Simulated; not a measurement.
**Levels of theory for the phonons of V4GaS8 (F-43m)**

Wanted: the same phonon run on V4GaS8 (F-43m) at several levels of theory.

Main program and level: unnamed code; DFT PBEsol, scalar-relativistic, plane waves, PAW; PAW set soft_1, in the first sound run; inputs show where later runs differ.

**1. Starting point**

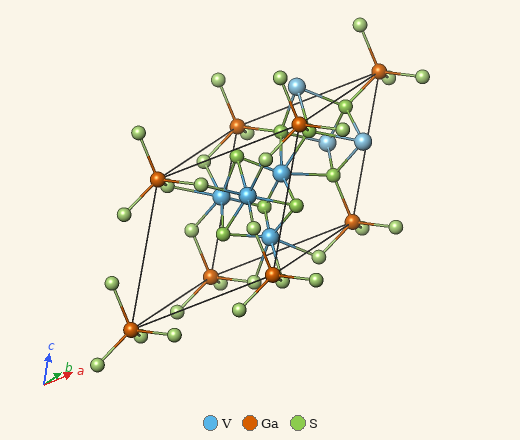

The starting structure, seen slightly off an axis (vanadium blue, gallium orange, sulfur green). Some periodic images of atoms are drawn too.

Coordinates:

```cif
data_structure
_symmetry_space_group_name_H-M 'P 1'
_symmetry_Int_Tables_number 1
_cell_length_a 6.8314
_cell_length_b 6.8314
_cell_length_c 6.8314
_cell_angle_alpha 60.000
_cell_angle_beta 60.000
_cell_angle_gamma 60.000
_cell_volume 225.43
loop_
_atom_site_label
_atom_site_type_symbol
_atom_site_fract_x
_atom_site_fract_y
_atom_site_fract_z
_atom_site_occupancy
V1 V 0.60600 0.60600 0.60600 1
V2 V 0.18200 0.60600 0.60600 1
V3 V 0.60600 0.60600 0.18200 1
V4 V 0.60600 0.18200 0.60600 1
Ga5 Ga 0.00000 0.00000 0.00000 1
S6 S 0.37070 0.37070 0.37070 1
S7 S 0.88790 0.37070 0.37070 1
S8 S 0.37070 0.37070 0.88790 1
S9 S 0.37070 0.88790 0.37070 1
S10 S 0.86420 0.86420 0.86420 1
S11 S 0.40740 0.86420 0.86420 1
S12 S 0.86420 0.86420 0.40740 1
S13 S 0.86420 0.40740 0.86420 1
```

**2. Bringing the structure to rest**

The cell and atoms are relaxed, since residual forces and stress would shift the frequencies.

The input, input.yaml:

```yaml
crystal:
  lattice:
    - [0.0, 4.8305, 4.8305]
    - [4.8305, 0.0, 4.8305]
    - [4.8305, 4.8305, 0.0]
  atoms:
    - { symbol: V, position: [0.606, 0.606, 0.606], spin: 1.11 }
    - { symbol: V, position: [0.182, 0.606, 0.606], spin: 1.11 }
    - { symbol: V, position: [0.606, 0.606, 0.182], spin: 1.11 }
    - { symbol: V, position: [0.606, 0.182, 0.606], spin: 1.11 }
    - { symbol: Ga, position: [0.0, 0.0, 0.0] }
    - { symbol: S, position: [0.3707, 0.3707, 0.3707] }
    - { symbol: S, position: [0.8879, 0.3707, 0.3707] }
    - { symbol: S, position: [0.3707, 0.3707, 0.8879] }
    - { symbol: S, position: [0.3707, 0.8879, 0.3707] }
    - { symbol: S, position: [0.8642, 0.8642, 0.8642] }
    - { symbol: S, position: [0.4074, 0.8642, 0.8642] }
    - { symbol: S, position: [0.8642, 0.8642, 0.4074] }
    - { symbol: S, position: [0.8642, 0.4074, 0.8642] }
kpoints:
  mp_grid: { grid: [6, 6, 6] }
hamiltonian:
  xc: pbesol
  pseudopotentials: { kind: paw, paw: { folder: soft_1 }, xc_functional: pbe }
scf:
  occupations: { method: gaussian, width: 0.1 }
output:
  forces: true
  stress: true
  eigenvalues: true
  populations: true
magnetization:
  spin_polarized: true
relax:
  adjacent_minimum: "off"
  f_tol: 0.005
  max_steps: 80
  cell: { stress_tol: 0.05 }
```

Run with:

```sh
$ dft run input.yaml --threads 16 --pin off --max-ram 61440MiB --backend cuda --events-out ev --progress --plain --runs-dir out --max-vram 78GiB
```

Numbers of over 12 decimals in the logs are rounded to 6 here.

What it wrote:

```text
Engine: dft, aarch64-unknown-linux-gnu
Pseudopotentials: kind: paw
Pseudopotential: V, paw, valence charge 13, recommended cutoff 420 eV (normal), soft_1/V.paw
Pseudopotential: Ga, paw, valence charge 13, recommended cutoff 420 eV (normal), soft_1/Ga.paw
Pseudopotential: S, paw, valence charge 6, recommended cutoff 420 eV (normal), soft_1/S.paw
Functional definition: PBEsol
  exchange = pbesol_x
  correlation = pbesol_c
[...]
Crystal: 13 atoms, lattice volume = 225.427 Å³
Basis set: ecut = 420 eV, 4477 PW (Γ), exchange–correlation on 96×96×96 points (8 copies of the dense FFT grid, shifted against one another)
Bands: 72, of which v1, the nominal top of the filled ones, is band 57 counted from 1 (56 counted from 0)
Symmetry: 24 space group operations
Space group: F-43m (ITA 216), of the structure as read, at distance tolerance 6.1e-5 Å
Magnetic group: BNS 216.74 (UNI 1576), of the structure as read, at distance tolerance 6.1e-5 Å
k-points: 16 of 216 (time reversal used)
Non-local potential: V, projectors of the file, l = 0: 3, l = 1: 2, l = 2: 3, l = 3: 1
Non-local potential: Ga, projectors of the file, l = 0: 2, l = 1: 2, l = 2: 3, l = 3: 1
Non-local potential: S, projectors of the file, l = 0: 2, l = 1: 2, l = 2: 1
PAW form: soft (Blöchl's): semilocal exchange-correlation on the pseudo side does not see the compensation charge
PAW frozen core: V, regenerated for the run's functional, and the local potential with it (the file was generated under x = pbe(κ = 0.804, μ = 0.219515), c = pbe(β = 0.066725))
PAW frozen core: Ga, regenerated for the run's functional, and the local potential with it (the file was generated under x = pbe(κ = 0.804, μ = 0.219515), c = pbe(β = 0.066725))
PAW frozen core: S, regenerated for the run's functional, and the local potential with it (the file was generated under x = pbe(κ = 0.804, μ = 0.219515), c = pbe(β = 0.066725))
PAW one-centre angular grid: V, 590 points (default); XC on 64 Gauss nodes
PAW one-centre angular grid: Ga, 590 points (default); XC on 64 Gauss nodes
PAW one-centre angular grid: S, 110 points (default); XC on 64 Gauss nodes
Initial density: superposition of atomic densities (chi_scale 0.1, normalization cell, long waves kept (reshape's long-wave potential 0.02 eV rms))
Starting moments: Σ|m| = 4.44 μB on 4 of 13 sites
Initial wavefunctions: pseudopotential atomic-orbital guess
[...]
Functional: x = pbesol(κ = 0.804, μ = 0.123457), c = pbesol(β = 0.046)
SCF iter   1: F=—  HF=-22379.163704 eV  |F-HF|=—  |Δ(HF+E_count)|=         —  Δρ=2.76e-2 (↑2.76e-2 ↓2.32e-2)  dr2=1.05e1  dr2_m=1.51e-1  M=3.507 μB ∫|m|=4.143 μB  β_m=0.30  ethr=3.10e-3  ⟨swp⟩=7.3  Hψ=10030  notcnv=0
Mixer restart at iter 1: flushing history
preconditioner: auto → Kerker (q_TF=auto, 2.432 Å⁻¹)  [metal: Δε(μ)=0.021 eV  Ē_g=8.578 eV  σ=0.100 eV  W_gap=0.12  n_scr=58 (ndim 8)  ℏωp=22.3 eV  f_vac=0.000  D(μ)=13.79/eV (n_scr^D=136)]
spin=Collinear: Kerker preconditioning applied to the charge; magnetization (m = ρ↑ − ρ↓) channel mixes plain (no charge-response kernel on spin).
SCF iter   2: F=—  HF=-22377.164227 eV  |F-HF|=—  |Δ(HF+E_count)|=    2.00e0  Δρ=1.79e-2 (↑1.79e-2 ↓1.78e-2)  dr2=7.76e0  dr2_m=6.24e-2  M=3.590 μB ∫|m|=4.246 μB  β_m=0.57  ethr=3.10e-3  ⟨swp⟩=2.8  Hψ=3908  notcnv=0  defer=257
[...]
SCF iter   5: F=—  HF=-22376.325476 eV  |F-HF|=—  |Δ(HF+E_count)|=         —  Δρ=7.48e-3 (↑4.60e-3 ↓7.48e-3)  dr2=8.88e-2  dr2_m=6.01e-2  M=4.587 μB ∫|m|=5.254 μB  β_m=0.84  ethr=1.66e-4  ⟨swp⟩=2.0  Hψ=3820  notcnv=0  defer=276
Mixer restart at iter 5: flushing history
SCF iter   6: F=—  HF=-22376.360036 eV  |F-HF|=—  |Δ(HF+E_count)|=   3.46e-2  Δρ=4.37e-3 (↑4.37e-3 ↓3.45e-3)  dr2=2.22e-2  dr2_m=2.41e-2  M=4.807 μB ∫|m|=5.548 μB  β_m=0.83  ethr=7.86e-5  ⟨swp⟩=2.2  Hψ=4205  notcnv=0  defer=276
[...]
SCF iter  14: F=-22376.330800 eV  HF=-22376.330800 eV  |F-HF|=1.64e-8  |Δ(HF+E_count)|=   2.16e-9  Δρ=1.15e-6 (↑1.15e-6 ↓7.40e-7)  dr2=2.01e-8  dr2_m=1.72e-10  M=4.897 μB ∫|m|=5.718 μB  ethr=7.38e-11  ⟨swp⟩=11.0  Hψ=12262  notcnv=0
SCF 1 converged in 14 iterations: F = -22376.330800 eV  dr2 = 2.01e-8
[...]
relax step   1: F+E_penalty+E_count = -22376.33079958 eV  Δ(F+E_penalty+E_count) = +0.000e0 eV  max|allowed force component| = 2.104e-1 eV/Å  Δτ_max = 0.0000 Å  P = -2.798 GPa  Ω = 225.427 Å³  (14 SCF iters, dr2 threshold 1.00e-7 eV, accepted)
[...]
relax step   2: F+E_penalty+E_count = -22376.40783801 eV  Δ(F+E_penalty+E_count) = -7.704e-2 eV  max|allowed force component| = 1.313e-1 eV/Å  Δτ_max = 0.0379 Å  P = -0.295 GPa  Ω = 216.772 Å³  energy of the carried Pulay correction = +3.998e-3 eV  (11 SCF iters, dr2 threshold 1.30e-6 eV, accepted)
[...]
relax step   3: F+E_penalty+E_count = -22376.41617883 eV  Δ(F+E_penalty+E_count) = -8.341e-3 eV  max|allowed force component| = 1.477e-2 eV/Å  Δτ_max = 0.0164 Å  P = -0.199 GPa  Ω = 217.715 Å³  energy of the carried Pulay correction = +3.554e-3 eV  (8 SCF iters, dr2 threshold 1.08e-6 eV, accepted)
[...]
relax step   4: F+E_penalty+E_count = -22376.52533528 eV  Δ(F+E_penalty+E_count) = -1.092e-1 eV  max|allowed force component| = 3.939e-1 eV/Å  Δτ_max = 0.0011 Å  P = -1.826 GPa  Ω = 217.335 Å³  energy of the carried Pulay correction = +3.733e-3 eV  (32 SCF iters, dr2 threshold 9.90e-8 eV, accepted)
[...]
relax step   5: F+E_penalty+E_count = -22376.58104992 eV  Δ(F+E_penalty+E_count) = -5.571e-2 eV  max|allowed force component| = 4.239e-2 eV/Å  Δτ_max = 0.0256 Å  P = +0.274 GPa  Ω = 214.119 Å³  energy of the carried Pulay correction = +5.255e-3 eV  (12 SCF iters, dr2 threshold 1.30e-6 eV, accepted)
[...]
relax step   6: F+E_penalty+E_count = -22376.58225759 eV  Δ(F+E_penalty+E_count) = -1.208e-3 eV  max|allowed force component| = 5.954e-3 eV/Å  Δτ_max = 0.0031 Å  P = +0.013 GPa  Ω = 214.882 Å³  energy of the carried Pulay correction = +4.892e-3 eV  (11 SCF iters, dr2 threshold 1.88e-7 eV, accepted)
[...]
relax step   7: F+E_penalty+E_count = -22376.58225126 eV  Δ(F+E_penalty+E_count) = +6.323e-6 eV  max|allowed force component| = 4.012e-4 eV/Å  Δτ_max = 0.0006 Å  P = -0.000 GPa  Ω = 214.928 Å³  energy of the carried Pulay correction = +4.870e-3 eV  (10 SCF iters, dr2 threshold 2.22e-9 eV, accepted)
[...]
relax step   8: F+E_penalty+E_count = -22376.57759474 eV  Δ(F+E_penalty+E_count) = +4.657e-3 eV  max|allowed force component| = 7.529e-4 eV/Å  Δτ_max = 0.0000 Å  P = -0.007 GPa  Ω = 214.928 Å³  stress off target by 6.71e-3 GPa  SCF on the basis re-selected at this cell (its energy is not comparable with the rows above)  (11 SCF iters)
[...]
k-point 1 ↑: bands = [... 53 lower, 8.9088, 9.1754, 9.1754, 10.0348, 10.0348, 10.0709, 11.3598, 11.3598, ... 1 higher]
  k-point 2 ↑: bands = [... 53 lower, 8.7811, 9.3448, 9.3448, 10.0501, 10.0501, 10.1023, 11.3061, 11.3149, ... 1 higher]
  k-point 15 ↓: bands = [... 53 lower, 9.1715, 9.4755, 9.5491, 9.8091, 10.1408, 10.1691, 11.1912, 11.2786, ... 1 higher]
--- Relaxed structure (7 steps of the walk, 7 accepted, 1 SCFs on fresh bases) ---
  F+E_penalty+E_count = -22376.57759474 eV   max|allowed force component| = 7.529e-4 eV/Å   (the final SCF, on the basis selected at the relaxed cell)
  cell:  # Å, volume = 214.9281 Å³
    - [0, 4.754313, 4.754313]
    - [4.754313, 0, 4.754313]
    - [4.754313, 4.754313, 0]
  atoms:
    - { symbol: V, position: [0.603892, 0.603892, 0.603892] }
    - { symbol: V, position: [0.188323, 0.603892, 0.603892] }
    - { symbol: V, position: [0.603892, 0.603892, 0.188323] }
    - { symbol: V, position: [0.603892, 0.188323, 0.603892] }
    - { symbol: Ga, position: [-1.0445523466335512e-19, 0, 0] }
    - { symbol: S, position: [0.369481, 0.369481, 0.369481] }
    - { symbol: S, position: [0.891557, 0.369481, 0.369481] }
    - { symbol: S, position: [0.369481, 0.369481, 0.891557] }
    - { symbol: S, position: [0.369481, 0.891557, 0.369481] }
    - { symbol: S, position: [0.862406, 0.862406, 0.862406] }
    - { symbol: S, position: [0.412783, 0.862406, 0.862406] }
    - { symbol: S, position: [0.862406, 0.862406, 0.412783] }
    - { symbol: S, position: [0.862406, 0.412783, 0.862406] }
--- Löwdin populations: 13 sites ---
  site symbol       q [e]    m [muB]
     0      V     12.3819    -0.0000
     1      V     12.3819    -0.0000
     2      V     12.3819    -0.0000
     3      V     12.3819    -0.0000
     4     Ga     12.8130    -0.0000
     5      S      6.1841     0.0000
     6      S      6.1841     0.0000
     7      S      6.1841     0.0000
     8      S      6.1841     0.0000
     9      S      6.2532     0.0000
    10      S      6.2532     0.0000
    11      S      6.2532     0.0000
    12      S      6.2532     0.0000
  spilling = 0.008054 (of n_electrons = 113.000000)
```

Run time: 11 s. Hardware: 1 × NVIDIA GB200 with 16 threads of Arm Neoverse V2, shared host; peak memory 1.1 GiB.

The steps of the relaxation:

| step | energy less that of the first step (eV) | largest force component (eV/Å) | pressure (GPa) | volume (Å³) |
| --- | --- | --- | --- | --- |
| 1 | 0.0000 | 0.2104 | -2.80 | 225.43 |
| 2 | -0.0770 | 0.1313 | -0.30 | 216.77 |
| 3 | -0.0854 | 0.0148 | -0.20 | 217.72 |
| 4 | -0.1945 | 0.3939 | -1.83 | 217.33 |
| 5 | -0.2503 | 0.0424 | 0.27 | 214.12 |
| 6 | -0.2515 | 0.0060 | 0.01 | 214.88 |
| 7 | -0.2515 | 0.0004 | 0.00 | 214.93 |
| 8 | -0.2468 | 0.0008 | -0.01 | 214.93 |

The log counts 1 steps on a newly chosen plane-wave basis, not all of them marked here; energy and pressure can jump at such steps.

Forces are held to the 24 operations that the run works with; a distortion that breaks them can't arise in this run.

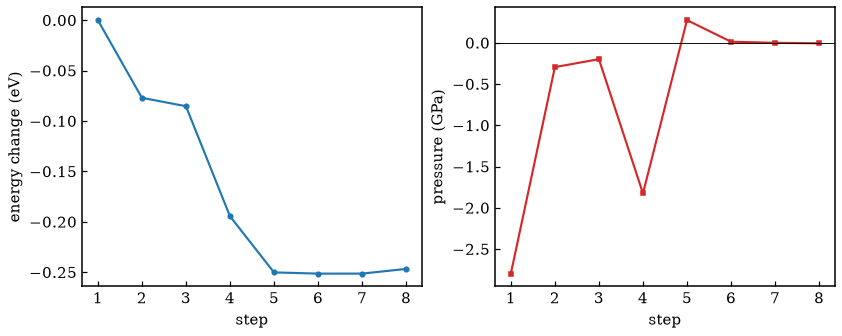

Energy and pressure along the relaxation.

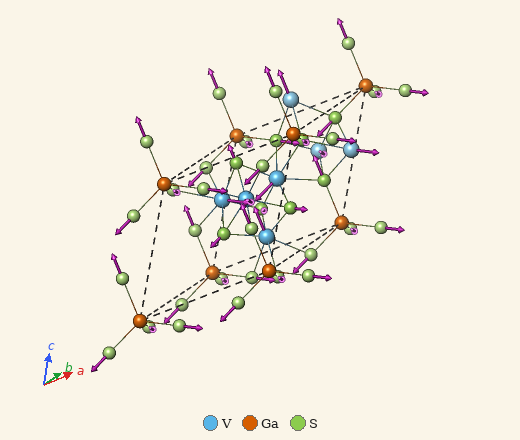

Displacements in the relaxation, exaggerated, measured against the changing cell; the longest in the cell stands for 0.03 Å. Some periodic images of atoms are drawn too.

```csv
"conventional cell, symmetrised",before,after,change
a (Å),9.661,9.509,-1.6 %
b (Å),9.661,9.509,-1.6 %
c (Å),9.661,9.509,-1.6 %
volume (Å³/atom),17.34,16.53,-4.7 %
```

The atoms that moved most (Å, as changes of fractional coordinates times the final cell):

| atom | dx | dy | dz | length |
| --- | --- | --- | --- | --- |
| V1 | -0.020 | -0.020 | -0.020 | 0.035 |
| V2 | -0.020 | 0.020 | 0.020 | 0.035 |
| V3 | 0.020 | 0.020 | -0.020 | 0.035 |
| V4 | 0.020 | -0.020 | 0.020 | 0.035 |
| S11 | -0.017 | 0.017 | 0.017 | 0.030 |
| S13 | 0.017 | -0.017 | 0.017 | 0.030 |
| S12 | 0.017 | 0.017 | -0.017 | 0.030 |
| S10 | -0.017 | -0.017 | -0.017 | 0.030 |

This step gave:

* pressure: -0.006711 GPa
* volume per atom: 16.53 Å³
* gap on the k-mesh: 0 eV

In this step the volume went from 17.34 to 16.53 Å³/atom.

**3. Tight relaxation**

Phonons need a cell at rest on their own settings, so the relaxation is repeated with tight tolerances on forces and stress, using the mesh and the filling of the phonon run that follows.

The input, input.yaml:

```yaml
crystal:
  lattice:
    - [0.0, 4.7543127622, 4.7543127622]
    - [4.7543127622, 0.0, 4.7543127622]
    - [4.7543127622, 4.7543127622, 0.0]
  atoms:
    - { symbol: V, position: [0.603892255, 0.603892255, 0.603892255] }
    - { symbol: V, position: [0.188323235, 0.603892255, 0.603892255] }
    - { symbol: V, position: [0.603892255, 0.603892255, 0.188323235] }
    - { symbol: V, position: [0.603892255, 0.188323235, 0.603892255] }
    - { symbol: Ga, position: [0.0, 0.0, 0.0] }
    - { symbol: S, position: [0.3694809344, 0.3694809344, 0.3694809344] }
    - { symbol: S, position: [0.8915571968, 0.3694809344, 0.3694809344] }
    - { symbol: S, position: [0.3694809344, 0.3694809344, 0.8915571968] }
    - { symbol: S, position: [0.3694809344, 0.8915571968, 0.3694809344] }
    - { symbol: S, position: [0.8624057765, 0.8624057765, 0.8624057765] }
    - { symbol: S, position: [0.4127826705, 0.8624057765, 0.8624057765] }
    - { symbol: S, position: [0.8624057765, 0.8624057765, 0.4127826705] }
    - { symbol: S, position: [0.8624057765, 0.4127826705, 0.8624057765] }
kpoints:
  mp_grid: { grid: [6, 6, 6] }
hamiltonian:
  xc: pbesol
  pseudopotentials: { kind: paw, paw: { folder: soft_1 }, xc_functional: pbe }
scf:
  occupations: { method: methfessel_paxton, width: 0.2 }
output:
  forces: true
  stress: true
  eigenvalues: true
relax:
  adjacent_minimum: "off"
  f_tol: 0.001
  max_steps: 60
  cell: { stress_tol: 0.01 }
```

What it wrote:

```text
[...]
Crystal: 13 atoms, lattice volume = 214.928 Å³
Basis set: ecut = 420 eV, 4279 PW (Γ), exchange–correlation on 90×90×90 points (8 copies of the dense FFT grid, shifted against one another)
Bands: 70, of which v1, the nominal top of the filled ones, is band 57 counted from 1 (56 counted from 0)
Symmetry: 24 space group operations
[...]
k-points: 16 of 216 (time reversal used)
[...]
- { symbol: V, position: [0.603907, 0.188278, 0.603907] }
    - { symbol: Ga, position: [0, 0, 0] }
    - { symbol: S, position: [0.369484, 0.369484, 0.369484] }
    - { symbol: S, position: [0.891547, 0.369484, 0.369484] }
    - { symbol: S, position: [0.369484, 0.369484, 0.891547] }
    - { symbol: S, position: [0.369484, 0.891547, 0.369484] }
    - { symbol: S, position: [0.862428, 0.862428, 0.862428] }
    - { symbol: S, position: [0.412716, 0.862428, 0.862428] }
    - { symbol: S, position: [0.862428, 0.862428, 0.412716] }
    - { symbol: S, position: [0.862428, 0.412716, 0.862428] }
[key lines of the parts left out:]
SCF converged after 7 iterations
P = ⅓ Tr σ = 0.0016 GPa (0.016 kbar)
```

Run time: 2.6 s. Hardware: 1 × NVIDIA GB200 with 16 threads; peak memory 1.1 GiB; 13 s of CPU time.

Little changed from the start: no atom moved by 0.005 Å and no cell edge by 0.1 %.

Numbers from this step:

| Property | Result |
| --- | --- |
| pressure | 0.001641 GPa |

The largest force component left is 0.18 meV/Å and the pressure is 0.002 GPa, within the tolerances set. The cell now holds 16.53 Å³/atom.

(Part 1 of 2 ends here.)

[Logs are printed without paths, hosts, clocks, repeated set-up lines and the standing remarks that a program may print on its own settings, such as how far it seeks lower states.]

[Hosts, paths, dates, database ids (printed as entryN), source tags and the programs' standing remarks are cut or masked in the printed files.]
